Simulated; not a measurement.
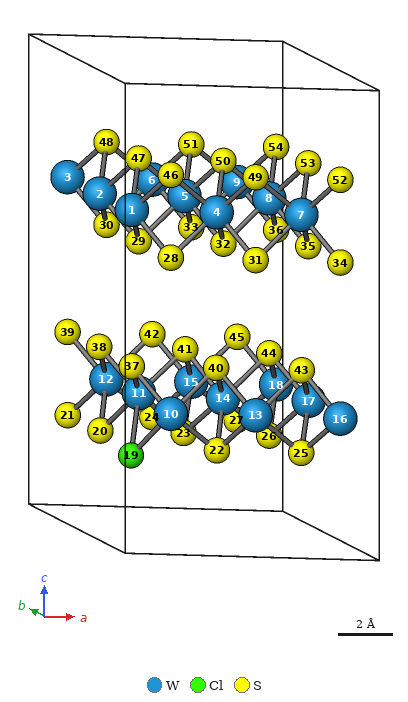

**Figure 1.** The structure as given in the input (ball-and-stick view of the cell of the calculation, with the vacuum cut short, seen slightly off an axis; atoms are numbered from 1 in the order of the input). An atom can appear more than once, as a periodic image.

# Run report: W18S35Cl (charge +1), single-point calculation (part 1 of 2)

- system: W18S35Cl (defect cell, 54 atoms in the cell, total charge +1)
- method: DFT PBE, scalar-relativistic, plane waves, PAW, spin-polarised

The structure derives from a Materials Project entry. Figures and captions count atoms from 1; the log counts them from 0 in places.

**Input**
```yaml
crystal:
  lattice:
    - [9.549626, 0.0, 0.0]
    - [-4.774813, 8.270218, 0.0]
    - [0.0, 0.0, 23.668763]
  atoms:
    - { symbol: W, position: [0.110971582, 0.2221271621, 0.6577392403] }
    - { symbol: W, position: [0.1109698258, 0.5555125546, 0.6577320928] }
    - { symbol: W, position: [0.1109777801, 0.8887781424, 0.6577360771] }
    - { symbol: W, position: [0.4443623618, 0.2221451359, 0.657740919] }
    - { symbol: W, position: [0.4443747265, 0.5555203641, 0.6577321157] }
    - { symbol: W, position: [0.4443307561, 0.8888272263, 0.6577372932] }
    - { symbol: W, position: [0.7776345007, 0.2221513322, 0.6577404599] }
    - { symbol: W, position: [0.777671843, 0.5554864365, 0.6577372633] }
    - { symbol: W, position: [0.7776425626, 0.8887919556, 0.6577359298] }
    - { symbol: W, position: [0.2217359538, 0.1099306294, 0.340699634], spin: 0.2 }
    - { symbol: W, position: [0.2263379219, 0.4528341938, 0.3468798375], spin: 0.36 }
    - { symbol: W, position: [0.222076035, 0.7783608033, 0.343200299] }
    - { symbol: W, position: [0.5557185169, 0.1116732542, 0.3419371426] }
    - { symbol: W, position: [0.5536690346, 0.444871793, 0.3429982078] }
    - { symbol: W, position: [0.5560083221, 0.7783672687, 0.3431832164] }
    - { symbol: W, position: [0.8879492461, 0.1099362089, 0.3406793896], spin: 0.2 }
    - { symbol: W, position: [0.8908640578, 0.4447925766, 0.3429982466] }
    - { symbol: W, position: [0.8893750707, 0.7790567756, 0.3425372644] }
    - { symbol: Cl, position: [0.0985606286, 0.19801902, 0.2653614946], spin: 0.08 }
    - { symbol: S, position: [0.1134274568, 0.5541214087, 0.2773239313] }
    - { symbol: S, position: [0.1105740615, 0.8848349537, 0.2757135084] }
    - { symbol: S, position: [0.4462933187, 0.2241678203, 0.2755124716] }
    - { symbol: S, position: [0.4404501893, 0.5541374057, 0.2773013078] }
    - { symbol: S, position: [0.44389191, 0.88812316, 0.2763909078] }
    - { symbol: S, position: [0.7776000542, 0.2241421999, 0.275498494] }
    - { symbol: S, position: [0.7773411004, 0.5549437394, 0.2768561009] }
    - { symbol: S, position: [0.7739814696, 0.884823265, 0.2756931306] }
    - { symbol: S, position: [0.2221175597, 0.1110210509, 0.5913002497] }
    - { symbol: S, position: [0.2221079889, 0.4443900413, 0.5912974166] }
    - { symbol: S, position: [0.2221257626, 0.7777247943, 0.5912825654] }
    - { symbol: S, position: [0.5554404224, 0.1110276956, 0.5912819443] }
    - { symbol: S, position: [0.5554625392, 0.4443682796, 0.5912915305] }
    - { symbol: S, position: [0.5554415069, 0.7777350165, 0.5912817833] }
    - { symbol: S, position: [0.8887348797, 0.1110239674, 0.5912946088] }
    - { symbol: S, position: [0.8887460763, 0.4443614179, 0.5912872388] }
    - { symbol: S, position: [0.8887612321, 0.7776909832, 0.591287996] }
    - { symbol: S, position: [0.110653119, 0.2216692361, 0.4066239391] }
    - { symbol: S, position: [0.11059831, 0.5596242983, 0.4112013379] }
    - { symbol: S, position: [0.1127338217, 0.8930731083, 0.408768265] }
    - { symbol: S, position: [0.4417131003, 0.2203577643, 0.4082877792] }
    - { symbol: S, position: [0.4487829011, 0.5596812079, 0.41120506] }
    - { symbol: S, position: [0.4456358018, 0.8915680045, 0.4092393538] }
    - { symbol: S, position: [0.7783823947, 0.2203132633, 0.4082946487] }
    - { symbol: S, position: [0.7777202995, 0.5557271084, 0.4089490134] }
    - { symbol: S, position: [0.7800398205, 0.8930895749, 0.4087612985] }
    - { symbol: S, position: [0.2221138692, 0.1110109164, 0.7241728215] }
    - { symbol: S, position: [0.2221162545, 0.444407483, 0.7241620436] }
    - { symbol: S, position: [0.2221164771, 0.7777132114, 0.7241830915] }
    - { symbol: S, position: [0.5554391693, 0.1110225387, 0.7241913956] }
    - { symbol: S, position: [0.5554615933, 0.4443819739, 0.7241770876] }
    - { symbol: S, position: [0.5554386621, 0.7777234675, 0.724183667] }
    - { symbol: S, position: [0.8887279523, 0.1110147283, 0.7241776582] }
    - { symbol: S, position: [0.8887604035, 0.4443740045, 0.7241811377] }
    - { symbol: S, position: [0.8887622193, 0.7776921246, 0.724179868] }
magnetization:
  spin_polarized: true
total_charge: 1
basis:
  ecutwfc: 420
  fft_grid_basis: typed
kpoints:
  mp_grid: { grid: [3, 3, 1] }
hamiltonian:
  xc: pbe
  pseudopotentials: { kind: paw }
scf:
  occupations: { method: gaussian, width: 0.05 }
output:
  forces: true
  stress: false
  eigenvalues: true
  bader: true
  write_density: true
  volumetric_format: npy
  populations: true
```

Hardware: 8 threads of Arm Neoverse V2, 24 GiB of memory available, shared host.

Launched with:
```bash
dft run input.yaml --threads 8 --pin off --max-ram 16384MiB --backend cpu --events-out ev --progress --plain --runs-dir out
```

**Log**
```
Engine: dft, aarch64-unknown-linux-gnu
Pseudopotentials: kind: paw
Pseudopotential: W, paw, valence charge 14, recommended cutoff 420 eV (normal), W.paw
Pseudopotential: Cl, paw, valence charge 7, recommended cutoff 420 eV (normal), Cl.paw
Pseudopotential: S, paw, valence charge 6, recommended cutoff 420 eV (normal), S.paw
Functional definition: PBE
  parameter kappa = 0.804
  parameter beta = 0.06672455060314922
  exchange = pbe_x(kappa = kappa, mu = beta*pi^2/3)
  correlation = pbe_c(beta = beta)
Crystal: 54 atoms, lattice volume = 1869.299 Å³
Basis set: ecut = 420 eV, 36463 PW (Γ), exchange–correlation on 128×128×320 points (8 copies of the dense FFT grid, shifted against one another)
Bands: 289, of which v1, the nominal top of the filled ones, is band 234 counted from 1 (233 counted from 0)
Symmetry: 1 space group operations
Space group: P1 (ITA 1), of the structure as read, at distance tolerance 1.2e-4 Å
Magnetic group: BNS 1.1 (UNI 1), of the structure as read, at distance tolerance 1.2e-4 Å
k-points: 5 of 9 (time reversal used)
Non-local potential: W, projectors of the file, l = 0: 3, l = 1: 2, l = 2: 2, l = 3: 1
Non-local potential: Cl, projectors of the file, l = 0: 2, l = 1: 2, l = 2: 2
Non-local potential: S, projectors of the file, l = 0: 2, l = 1: 2, l = 2: 2
PAW form: soft (Blöchl's): semilocal exchange-correlation on the pseudo side does not see the compensation charge
PAW one-centre angular grid: W, 590 points (default); XC on 64 Gauss nodes
PAW one-centre angular grid: Cl, 110 points (default); XC on 64 Gauss nodes
PAW one-centre angular grid: S, 110 points (default); XC on 64 Gauss nodes
Starting moments: Σ|m| = 0.84 μB on 4 of 54 sites
Initial wavefunctions: pseudopotential atomic-orbital guess
Functional: x = pbe(κ = 0.804, μ = 0.2195149727645171), c = pbe(β = 0.06672455060314922)
SCF iter   1: F=—  HF=-219634.771957 eV  |F-HF|=—  |Δ(HF+E_count)|=         —  Δρ=1.67e-2 (↑1.67e-2 ↓1.63e-2)  dr2=3.65e1  dr2_m=3.22e-2  M=0.000 μB ∫|m|=0.182 μB  β_m=0.30  ethr=3.10e-3  ⟨swp⟩=8.1  Hψ=13271  notcnv=0
Mixer restart at iter 1: flushing history
preconditioner: auto → Resta (q_TF=auto, 2.166 Å⁻¹)  ε∞=4.3  [insulator: Δε(μ)=1.395 eV  Ē_g=8.550 eV  σ=0.050 eV  W_gap=1.00  n_scr=334 (ndim 8)  ℏωp=15.5 eV  f_vac=0.444  D(μ)=0.00/eV (n_scr^D=0)  ε∞_Penn≈4.3  vacuum switching on, ρ_ref=5.3e-3 e/Å³]
spin=Collinear: Resta preconditioning applied to the charge; magnetization (m = ρ↑ − ρ↓) channel mixes plain (no charge-response kernel on spin).
SCF iter   2: F=—  HF=-219628.598722 eV  |F-HF|=—  |Δ(HF+E_count)|=    6.17e0  Δρ=1.11e-2 (↑1.11e-2 ↓1.08e-2)  dr2=1.32e1  dr2_m=1.73e-2  M=0.000 μB ∫|m|=0.125 μB  β_m=0.50  ethr=3.10e-3  ⟨swp⟩=4.0  Hψ=4939  notcnv=0  defer=482
SCF iter   3: F=—  HF=-219625.042755 eV  |F-HF|=—  |Δ(HF+E_count)|=    3.56e0  Δρ=4.06e-3 (↑4.03e-3 ↓4.06e-3)  dr2=2.64e0  dr2_m=1.89e-3  M=0.002 μB ∫|m|=0.051 μB  β_m=0.52  ethr=2.83e-3  ⟨swp⟩=3.0  Hψ=4246  notcnv=0  defer=482
SCF iter   4: F=—  HF=-219625.020076 eV  |F-HF|=—  |Δ(HF+E_count)|=         —  Δρ=3.18e-3 (↑3.18e-3 ↓1.67e-3)  dr2=1.69e0  dr2_m=4.12e-2  M=0.613 μB ∫|m|=0.632 μB  β_m=0.52  ethr=5.63e-4  ⟨swp⟩=2.8  Hψ=4204  notcnv=0  defer=480
Mixer restart at iter 4: flushing history
SCF iter   5: F=—  HF=-219625.361409 eV  |F-HF|=—  |Δ(HF+E_count)|=   3.41e-1  Δρ=1.83e-3 (↑1.83e-3 ↓1.58e-3)  dr2=1.31e0  dr2_m=1.00e-2  M=0.000 μB ∫|m|=0.077 μB  β_m=0.43  ethr=3.61e-4  ⟨swp⟩=3.0  Hψ=4044  notcnv=0  defer=480
SCF iter   6: F=—  HF=-219625.184763 eV  |F-HF|=—  |Δ(HF+E_count)|=   1.77e-1  Δρ=1.06e-3 (↑1.06e-3 ↓9.33e-4)  dr2=2.73e-1  dr2_m=4.22e-3  M=0.014 μB ∫|m|=0.071 μB  β_m=0.69  ethr=2.79e-4  ⟨swp⟩=2.0  Hψ=3524  notcnv=0  defer=484
SCF iter   7: F=—  HF=-219625.205187 eV  |F-HF|=—  |Δ(HF+E_count)|=   2.04e-2  Δρ=2.17e-3 (↑2.17e-3 ↓8.36e-4)  dr2=8.73e-1  dr2_m=2.64e-2  M=0.570 μB ∫|m|=0.596 μB  β_m=0.43  ethr=5.84e-5  ⟨swp⟩=2.1  Hψ=4420  notcnv=0  defer=484  recentre
SCF iter   8: F=—  HF=-219625.180413 eV  |F-HF|=—  |Δ(HF+E_count)|=   2.48e-2  Δρ=3.36e-4 (↑3.36e-4 ↓3.30e-4)  dr2=3.52e-2  dr2_m=2.55e-4  M=0.143 μB ∫|m|=0.182 μB  β_m=0.46  ethr=5.84e-5  ⟨swp⟩=2.4  Hψ=3378  notcnv=0  defer=480
SCF iter   9: F=—  HF=-219625.176920 eV  |F-HF|=—  |Δ(HF+E_count)|=   3.49e-3  Δρ=1.88e-4 (↑1.88e-4 ↓1.55e-4)  dr2=5.25e-3  dr2_m=1.11e-4  M=0.224 μB ∫|m|=0.261 μB  β_m=0.65  ethr=7.52e-6  ⟨swp⟩=2.0  Hψ=4554  notcnv=0  defer=480
SCF iter  10: F=—  HF=-219625.179423 eV  |F-HF|=—  |Δ(HF+E_count)|=   2.50e-3  Δρ=2.16e-4 (↑2.16e-4 ↓9.44e-5)  dr2=1.12e-2  dr2_m=2.47e-4  M=0.157 μB ∫|m|=0.198 μB  β_m=0.68  ethr=1.12e-6  ⟨swp⟩=2.4  Hψ=5279  notcnv=0  defer=480
SCF iter  11: F=—  HF=-219625.179183 eV  |F-HF|=—  |Δ(HF+E_count)|=   2.40e-4  Δρ=5.77e-5 (↑5.77e-5 ↓4.85e-5)  dr2=9.56e-4  dr2_m=4.30e-6  M=0.190 μB ∫|m|=0.230 μB  β_m=0.57  ethr=1.12e-6  ⟨swp⟩=1.2  Hψ=2909  notcnv=0  defer=480
SCF iter  12: F=—  HF=-219625.179166 eV  |F-HF|=—  |Δ(HF+E_count)|=   1.71e-5  Δρ=6.22e-5 (↑6.22e-5 ↓3.44e-5)  dr2=8.60e-4  dr2_m=2.44e-5  M=0.208 μB ∫|m|=0.247 μB  β_m=0.60  ethr=2.04e-7  ⟨swp⟩=2.0  Hψ=4009  notcnv=0  defer=480
SCF iter  13: F=—  HF=-219625.179122 eV  |F-HF|=—  |Δ(HF+E_count)|=   4.40e-5  Δρ=2.31e-5 (↑2.31e-5 ↓1.24e-5)  dr2=1.16e-4  dr2_m=3.00e-6  M=0.201 μB ∫|m|=0.240 μB  β_m=0.56  ethr=1.84e-7  ⟨swp⟩=1.0  Hψ=2890  notcnv=0  defer=480
SCF iter  14: F=—  HF=-219625.179115 eV  |F-HF|=—  |Δ(HF+E_count)|=   6.36e-6  Δρ=4.83e-6 (↑4.83e-6 ↓4.75e-6)  dr2=5.68e-6  dr2_m=2.46e-9  M=0.197 μB ∫|m|=0.236 μB  β_m=0.52  ethr=2.48e-8  ⟨swp⟩=1.5  Hψ=3094  notcnv=0  defer=480
SCF iter  15: F=—  HF=-219625.179133 eV  |F-HF|=—  |Δ(HF+E_count)|=   1.80e-5  Δρ=2.86e-6 (↑2.86e-6 ↓2.37e-6)  dr2=1.75e-6  dr2_m=1.45e-8  M=0.197 μB ∫|m|=0.236 μB  β_m=0.56  ethr=1.21e-9  ⟨swp⟩=2.3  Hψ=4468  notcnv=0  defer=480
SCF iter  16: F=—  HF=-219625.179133 eV  |F-HF|=—  |Δ(HF+E_count)|=   2.00e-7  Δρ=1.50e-6 (↑1.50e-6 ↓1.36e-6)  dr2=4.31e-7  dr2_m=1.04e-9  M=0.197 μB ∫|m|=0.236 μB  β_m=0.56  ethr=3.74e-10  ⟨swp⟩=2.0  Hψ=4125  notcnv=0  defer=480
SCF iter  17: F=—  HF=-219625.179133 eV  |F-HF|=—  |Δ(HF+E_count)|=   2.76e-8  Δρ=8.56e-7 (↑8.56e-7 ↓8.19e-7)  dr2=1.78e-7  dr2_m=4.97e-10  M=0.197 μB ∫|m|=0.236 μB  β_m=0.48  ethr=9.20e-11  ⟨swp⟩=2.3  Hψ=4671  notcnv=0  defer=480
SCF iter  18: F=—  HF=-219625.179133 eV  |F-HF|=—  |Δ(HF+E_count)|=  2.04e-10  Δρ=9.59e-7 (↑9.59e-7 ↓5.76e-7)  dr2=1.91e-7  dr2_m=1.88e-9  M=0.197 μB ∫|m|=0.236 μB  β_m=0.62  ethr=3.81e-11  ⟨swp⟩=2.0  Hψ=3939  notcnv=0  defer=480
SCF iter  19: F=-219625.179133 eV  HF=-219625.179133 eV  |F-HF|=1.04e-8  |Δ(HF+E_count)|=   3.35e-9  Δρ=2.29e-7 (↑2.27e-7 ↓2.29e-7)  dr2=1.38e-8  dr2_m=7.69e-12  M=0.197 μB ∫|m|=0.236 μB  ethr=2.14e-11  ⟨swp⟩=13.6  Hψ=14196  notcnv=0
SCF 1 converged in 19 iterations: F = -219625.179133 eV  dr2 = 1.38e-8
  greatest PAW one-centre occupation: 1.000 electrons in one spin orbital (limit 2), on the W atom at site 10 (counted from 0), in its partial waves of l = 0
```

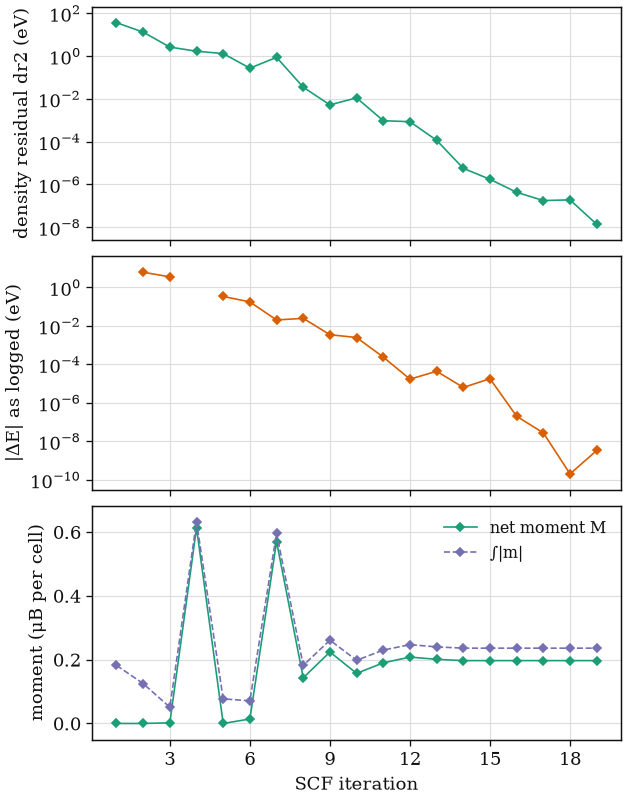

**Figure 2.** Convergence of the self-consistent field: density residual dr2, size of the energy change and magnetic moment against the SCF iteration. The residual falls unevenly and jumps up by a factor of two or more 2 times on the way down. The net moment goes from 0.0 to 0.2 μB per cell.

```
SCF converged after 19 iterations
Magnetization: 0.1967 μB (234.0983 up, 233.9017 down)
Absolute magnetization: 0.2368 μB (∫|ρ↑−ρ↓|, with the PAW one-centre terms)
Spin contamination: 0.0007 ħ² per cell (⟨S²⟩ above its minimum at these occupations)
Per-site moments (μB) at R_I (Å): [(-8.557744323395707e-6, 0.9977908022300385), (-1.3843996919545407e-5, 0.9977614834539582), (-1.605674216942754e-5, 0.9977457089508224), (-2.0631194451730816e-5, 0.9977567357497779), (-1.3842285343195223e-5, 0.9977731144767742), (-1.1443182871336384e-5, 0.9977624622968884), (-2.070433239009078e-5, 0.9977490967441659), (-1.817579082518162e-5, 0.9977172186529386), (-1.6147700113467396e-5, 0.9977510018961471), (0.006998191831511125, 0.994473187789226), (0.08081282612200026, 0.9808927673513446), (0.002088298690380687, 0.9935856763063027), (0.0001785903233264939, 0.9955641128642891), (-0.0007499097595260507, 0.9937614182534962), (0.0021084614731890668, 0.9936000689966157), (0.007008104621565564, 0.9945316938091125), (-0.0007623041486006082, 0.99382411002437), (0.00198332948345164, 0.9977268902584124), (0.01559157927870475, 1.030332097230606), (0.0011906980715923605, 0.99382411002437), (0.0008094501114920653, 0.9935856763063027), (0.0025376075222310127, 0.9959848159734166), (0.001198012539729634, 0.9937614182534962), (1.94558298843408e-5, 0.9955641128642891), (0.002512316587447084, 0.9959390817267421), (-7.273782350052368e-5, 0.9978820537513099), (0.000818088457025341, 0.9936000689966157), (8.482276748163961e-6, 0.9977764702078223), (3.9702168279948485e-6, 0.9978152585985371), (6.575797643001471e-6, 0.997781009189309), (-3.0767264895234206e-6, 0.9977903868380971), (-3.815267506367826e-6, 0.997752275029159), (6.629460330938414e-6, 0.9977843242209102), (8.564855798364291e-6, 0.9977830949768156), (-3.853638418529587e-6, 0.9977534705002274), (1.1580437384807706e-5, 0.9977623456862791), (-4.4650552542408814e-5, 0.9808927673513446), (0.0007162314098269058, 0.9853932409009951), (0.00032615999263735563, 0.994473187789226), (0.0008830542643339698, 0.9964812008783402), (0.0007029434516380812, 0.9851867966384741), (0.00010226371624326035, 0.9977965722185599), (0.0008690686369503004, 0.9964325922388706), (-0.00021541734933418596, 0.9994253791687865), (0.00031852234916456516, 0.9945316938091125), (1.5664712463209122e-6, 0.9977560201054977), (-2.7824840419892994e-6, 0.9977614834539582), (-2.7910822158859505e-6, 0.9977457089508224), (-6.243237614669688e-7, 0.9977490967441659), (-2.152223982523228e-6, 0.9977172186529386), (-2.785779797323948e-6, 0.9977510018961471), (1.6031533898393529e-6, 0.9977518921268318), (-2.147746217225672e-6, 0.9977189352161219), (4.438444161605398e-7, 0.9977230086406937)]
Free energy (F): -219625.179133 eV
Harris-Foulkes:  -219625.179133 eV  (|F-HF|=1.04e-8)
Internal energy: -219625.164812 eV  (E = F + TS)
E sigma→0 (E₀):  -219625.171973 eV
Entropy (-TS):   -0.014321 eV (-0.265 meV/atom)
Fermi energy:    3.082731 eV
--- Per-component energies (eV) ---
  E_band       = -7397.409622
  E_kinetic    = 12009.752700
  E_local      = -225217.261879  (includes V_loc(G=0)·N_el)
  E_nonlocal   = 1030.226306
  E_hartree    = 107340.131897
  E_xc         = -8309.271011
  E_vxc        = -7479.016215  (∫ρ·V_xc dr)
  E_paw        = -175793.079173  (= ΣΔE_a)
  E_vpaw       = -2421.359237  (= ΣTr[D̂ρ^β])
  E_aug_tail   = -0.000968  (compensation charges beyond the density's cutoff)
  E_ewald      = 69314.337315
  E_smearing   = -0.014321  (= −TS)
  E_closure    = -0.000000  (closes the sum)
  E_deformation_potential = 9.132537  (in the stress; not in F)
  Σ components = -219625.179133   (vs F -219625.179133, Δ=0.00e0)
--- Forces (eV/Å), atoms counted from 1 ---
  atom   1  W      0.00124576     0.00185008    -0.02392324
  atom   2  W      0.00512237    -0.00256469    -0.02308007
  atom   3  W     -0.00004468     0.00458224    -0.02431055
  atom   4  W     -0.00459364    -0.00081041    -0.02480031
  atom   5  W     -0.00392625    -0.00317453    -0.02306024
  atom   6  W      0.00044528    -0.00065604    -0.02399716
  atom   7  W      0.00333196    -0.00175168    -0.02479741
  atom   8  W     -0.00139234    -0.00026084    -0.02450352
  atom   9  W     -0.00007382     0.00316444    -0.02427690
  atom  10  W      0.24356805    -0.03563255     0.05328076
  atom  11  W     -0.00862525    -0.64737830    -1.15125072
  atom  12  W      0.04341386     0.01840744    -0.15305574
  atom  13  W     -0.00186857     0.03561953    -0.01332590
  atom  14  W      0.01017526    -0.10607685    -0.07068074
  atom  15  W     -0.04625757     0.01996629    -0.15002359
  atom  16  W     -0.26796985    -0.04782519     0.06705685
  atom  17  W     -0.00552369    -0.09564330    -0.06935780
  atom  18  W      0.00327305    -0.02218730    -0.01223977
  atom  19  Cl     0.02599632     0.86818206     0.75810453
  atom  20  S     -0.03871694     0.10009166     0.14222074
  atom  21  S     -0.00168061    -0.03193528     0.00844286
  atom  22  S     -0.03508150    -0.02305475     0.03234674
  atom  23  S      0.03778364     0.09952975     0.14233691
  atom  24  S      0.00181191     0.00917518    -0.01870302
  atom  25  S      0.02918937    -0.02242614     0.03357763
  atom  26  S     -0.00039205     0.02912317    -0.06458504
  atom  27  S      0.00015514    -0.03447390     0.01141032
  atom  28  S     -0.00193549     0.00142704     0.00144942
  atom  29  S      0.00042956    -0.00228273     0.00086628
  atom  30  S     -0.00126069    -0.00081310     0.00322863
  atom  31  S     -0.00065627     0.00108101     0.00432611
  atom  32  S     -0.00159103    -0.00030299     0.00158422
  atom  33  S      0.00099648    -0.00143344     0.00368494
  atom  34  S      0.00253345     0.00126117     0.00235833
  atom  35  S      0.00116856     0.00024179     0.00196348
  atom  36  S      0.00025147     0.00091834     0.00188005
  atom  37  S      0.00697727    -0.06525836     0.00165001
  atom  38  S      0.12747977     0.00315852     0.11115732
  atom  39  S     -0.00436197    -0.00289612     0.02800124
  atom  40  S     -0.05059852    -0.03303714     0.02609937
  atom  41  S     -0.12668013     0.00338055     0.11231106
  atom  42  S      0.00183372    -0.00910588     0.07603766
  atom  43  S      0.04927756    -0.03137577     0.02383913
  atom  44  S      0.00060947     0.02496756     0.06179530
  atom  45  S      0.00622056    -0.00377549     0.02622596
  atom  46  S     -0.00215965     0.00151608     0.02156730
  atom  47  S      0.00047333    -0.00204920     0.02153899
  atom  48  S     -0.00103881    -0.00103613     0.01922018
  atom  49  S     -0.00073561     0.00089585     0.01851892
  atom  50  S     -0.00154189    -0.00010543     0.02088680
  atom  51  S      0.00086923    -0.00164352     0.01882526
  atom  52  S      0.00279605     0.00127316     0.02077791
```

The run behind this (54 atoms in its input) took 5.4 min of wall time on 8 threads of Arm Neoverse V2. The machine was shared, and the program was a development build.
